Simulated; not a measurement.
## In₂Au: single-point calculation

- system: In₂Au (3 atoms in the cell)
- method: DFT PBE, scalar-relativistic, plane waves, PAW, no spin polarisation

The structure derives from an entry of the Crystallography Open Database. It belongs to a series of runs on one base structure; here: input drawn at random. Figures and captions count atoms from 1; the log counts them from 0 in places.

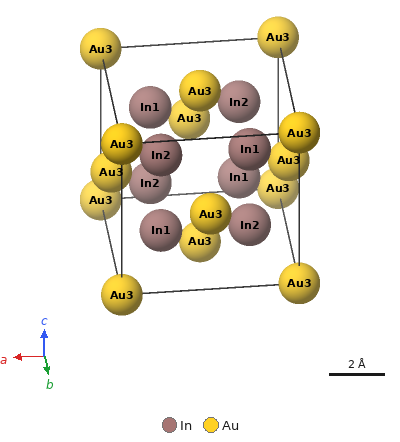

*The structure (spheres-only view of the cell 4 times as large as that of the calculation, set on its symmetry axes, seen at an oblique angle; atoms are numbered from 1 in the order of the input).*

**The input**
```yaml
crystal:
  lattice:
    - [0.0, 3.251, 3.251]
    - [3.251, 0.0, 3.251]
    - [3.251, 3.251, 0.0]
  atoms:
    - { symbol: In, position: [0.25, 0.25, 0.25] }
    - { symbol: In, position: [0.75, 0.75, 0.75] }
    - { symbol: Au, position: [0.0, 0.0, 0.0] }
basis:
  ecutwfc: 420
kpoints:
  mp_grid: { grid: [4, 4, 4] }
hamiltonian:
  xc: pbe
scf:
  occupations: { method: gaussian, width: 0.1 }
  mixing: { beta: 0.056, preconditioner: kerker }
  initial_density: { chi_scale: 0, normalization: atom }
  max_iter: 57
output:
  forces: true
  stress: true
  eigenvalues: true
```

Machine: 1 thread of an x86-64 CPU, shared host.

Launched with:
```bash
dft run input.yaml --threads 1 --pin off --max-ram 1331MiB --backend cpu --events-out ev --progress --plain --runs-dir out
```

**What the program printed**
```
Engine: dft, x86_64-unknown-linux-gnu
Pseudopotentials: kind: paw
Pseudopotential: In, paw, valence charge 13, recommended cutoff 420 eV (normal), In.paw
Pseudopotential: Au, paw, valence charge 19, recommended cutoff 420 eV (normal), Au.paw
Functional definition: PBE
  parameter kappa = 0.804
  parameter beta = 0.06672455060314922
  exchange = pbe_x(kappa = kappa, mu = beta*pi^2/3)
  correlation = pbe_c(beta = beta)
Crystal: 3 atoms, lattice volume = 68.720 Å³
Basis set: ecut = 420 eV, 1363 PW (Γ), exchange–correlation on 64×64×64 points (8 copies of the dense FFT grid, shifted against one another)
Bands: 27, of which v1, the nominal top of the filled ones, is band 23 counted from 1 (22 counted from 0)
Symmetry: 48 space group operations
Space group: Fm-3m (ITA 225), of the structure as read, at distance tolerance 4.1e-5 Å
k-points: 8 of 64
Non-local potential: In, projectors of the file, l = 0: 2, l = 1: 2, l = 2: 2, l = 3: 2
Non-local potential: Au, projectors of the file, l = 0: 3, l = 1: 2, l = 2: 2, l = 3: 1
PAW form: soft (Blöchl's): semilocal exchange-correlation on the pseudo side does not see the compensation charge
PAW one-centre angular grid: In, 590 points (default); XC on 64 Gauss nodes
PAW one-centre angular grid: Au, 590 points (default); XC on 64 Gauss nodes
Initial density: superposition of atomic densities (neutral atoms: chi_scale 0, normalization atom)
Initial wavefunctions: pseudopotential atomic-orbital guess
Functional: x = pbe(κ = 0.804, μ = 0.2195149727645171), c = pbe(β = 0.06672455060314922)
SCF iter   1: F=—  HF=-24346.209096 eV  |F-HF|=—  |Δ(HF+E_count)|=         —  Δρ=5.74e-2  dr2=2.61e0  ethr=3.10e-3  ⟨swp⟩=5.9  Hψ=848  notcnv=0
SCF iter   2: F=—  HF=-24346.113494 eV  |F-HF|=—  |Δ(HF+E_count)|=   9.56e-2  Δρ=5.29e-2  dr2=2.19e0  ethr=3.10e-3  ⟨swp⟩=1.0  Hψ=280  notcnv=0
SCF iter   3: F=—  HF=-24345.629100 eV  |F-HF|=—  |Δ(HF+E_count)|=   4.84e-1  Δρ=1.20e-2  dr2=5.83e-2  ethr=3.10e-3  ⟨swp⟩=2.5  Hψ=348  notcnv=0  defer=4
SCF iter   4: F=—  HF=-24345.635234 eV  |F-HF|=—  |Δ(HF+E_count)|=   6.13e-3  Δρ=5.46e-3  dr2=1.60e-2  ethr=1.29e-4  ⟨swp⟩=2.0  Hψ=288  notcnv=0  defer=6
SCF iter   5: F=—  HF=-24345.638875 eV  |F-HF|=—  |Δ(HF+E_count)|=   3.64e-3  Δρ=1.12e-3  dr2=1.75e-3  ethr=3.56e-5  ⟨swp⟩=2.0  Hψ=239  notcnv=0  defer=6
SCF iter   6: F=—  HF=-24345.639797 eV  |F-HF|=—  |Δ(HF+E_count)|=   9.22e-4  Δρ=4.12e-4  dr2=2.55e-4  ethr=3.88e-6  ⟨swp⟩=2.0  Hψ=270  notcnv=0  defer=6
SCF iter   7: F=—  HF=-24345.640008 eV  |F-HF|=—  |Δ(HF+E_count)|=   2.11e-4  Δρ=1.96e-4  dr2=5.07e-5  ethr=5.67e-7  ⟨swp⟩=2.4  Hψ=307  notcnv=0  defer=6
SCF iter   8: F=—  HF=-24345.640066 eV  |F-HF|=—  |Δ(HF+E_count)|=   5.84e-5  Δρ=7.02e-5  dr2=4.83e-6  ethr=1.13e-7  ⟨swp⟩=2.1  Hψ=281  notcnv=0  defer=6
SCF iter   9: F=-24345.640069 eV  HF=-24345.640069 eV  |F-HF|=1.32e-8  |Δ(HF+E_count)|=   2.13e-6  Δρ=1.22e-5  dr2=8.46e-8  ethr=2.22e-10  ⟨swp⟩=6.5  Hψ=1189  notcnv=0
SCF 1 converged in 9 iterations: F = -24345.640069 eV  dr2 = 8.46e-8
  greatest PAW one-centre occupation: 1.000 electrons in one spin orbital (limit 2), on the Au atom at site 2 (counted from 0), in its partial waves of l = 0
```

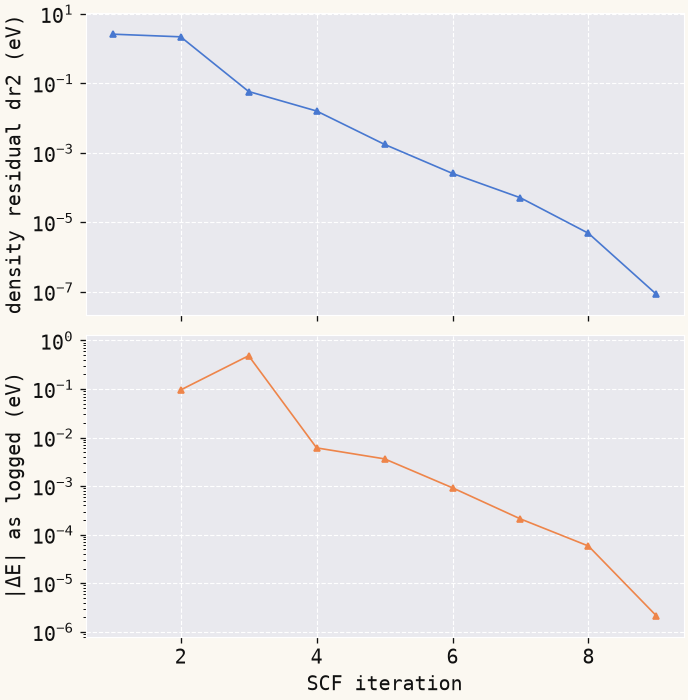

*Convergence of the self-consistent field: density residual dr2 and size of the energy change against the SCF iteration.*

The residual falls at every step.

```
SCF converged after 9 iterations
Free energy (F): -24345.640069 eV
Harris-Foulkes:  -24345.640069 eV  (|F-HF|=1.32e-8)
Internal energy: -24345.634116 eV  (E = F + TS)
E sigma→0 (E₀):  -24345.637092 eV
Entropy (-TS):   -0.005953 eV (-1.984 meV/atom)
Fermi energy:    12.944549 eV
--- Per-component energies (eV) ---
  E_band       = -348.690087
  E_kinetic    = 1092.036246
  E_local      = -4663.284498  (includes V_loc(G=0)·N_el)
  E_nonlocal   = 805.038323
  E_hartree    = 1929.982403
  E_xc         = -660.817447
  E_vxc        = -476.827976  (∫ρ·V_xc dr)
  E_paw        = -18014.609423  (= ΣΔE_a)
  E_vpaw       = -965.632509  (= ΣTr[D̂ρ^β])
  E_aug_tail   = 0.001469  (compensation charges beyond the density's cutoff)
  E_ewald      = -4833.981188
  E_smearing   = -0.005953  (= −TS)
  E_closure    = -0.000000  (closes the sum)
  Σ components = -24345.640069   (vs F -24345.640069, Δ=0.00e0)
--- Forces (eV/Å), atoms counted from 1 ---
  atom   1  In    -0.00000000     0.00000000     0.00000000
  atom   2  In    -0.00000000     0.00000000     0.00000000
  atom   3  Au    -0.00000000    -0.00000000    -0.00000000
  max |Σ_I F_I| component: 4.63e-16 eV/Å
--- Stress (GPa, compression-positive) ---
        5.662858       0.000000       0.000000
        0.000000       5.662858       0.000000
       -0.000000      -0.000000       5.662858
  P = ⅓ Tr σ = 5.6629 GPa (56.629 kbar)
--- Band table (eV; the first three rows and the last of 8) ---
  k-point 0: bands = ["-93.4461", "-44.8675", "-44.8675", "-44.8675", "-1.9339", "-1.9339", "-1.7810", "-1.7810", "-1.7810", "-1.5036", "-1.5036", "-1.5036", "-1.3018", "-1.3018", "2.9804", "7.3414", "7.3414", "7.3414", "8.1963", "8.1963", "13.3365", "16.1034", "16.1034", "16.1034", "16.7582", "16.7582", "16.7582"]
  k-point 1: bands = ["-93.4461", "-44.8676", "-44.8675", "-44.8675", "-1.8442", "-1.8442", "-1.7705", "-1.7385", "-1.7385", "-1.5410", "-1.5410", "-1.5298", "-1.3996", "-1.3996", "3.7118", "6.9417", "7.5064", "7.5064", "8.1475", "8.1475", "11.0050", "14.4129", "14.6290", "14.6290", "16.6665", "17.0883", "17.0883"]
  k-point 2: bands = ["-93.4461", "-44.8677", "-44.8675", "-44.8675", "-1.7023", "-1.6476", "-1.6476", "-1.6421", "-1.6421", "-1.6323", "-1.6323", "-1.6178", "-1.6036", "-1.6036", "5.0186", "6.5623", "7.6085", "7.6085", "8.1899", "8.1899", "8.3174", "13.8590", "13.8590", "14.7894", "15.8226", "16.6432", "16.6432"]
  k-point 7: bands = ["-93.4461", "-44.8676", "-44.8676", "-44.8675", "-1.7889", "-1.7889", "-1.7770", "-1.7150", "-1.6250", "-1.6250", "-1.5834", "-1.5295", "-1.4694", "-1.4694", "6.5480", "6.5480", "7.4775", "7.6024", "8.0425", "8.4282", "9.0821", "9.0821", "10.8682", "16.6674", "16.6674", "18.0743", "18.8361"]
```

**Summary**

| quantity | value |
| --- | --- |
| outcome | converged |
| space group (tolerance 0.01 Å) | Fm-3m (225) |
| electrons treated | 45 |
| free energy | −24345.6401 eV |
| Fermi energy | 12.945 eV |
| gap on the k-point mesh | none (metallic) |
| pressure | 5.66 GPa |
| largest force (length of the vector) | under 0.001 eV/Å |
| wall time | 2.9 s |
| peak memory | 0.31 GiB |

Spin–orbit coupling is left out, which matters for Au. The cell is under a pressure of 5.7 GPa at this level, so it is not at its equilibrium volume.
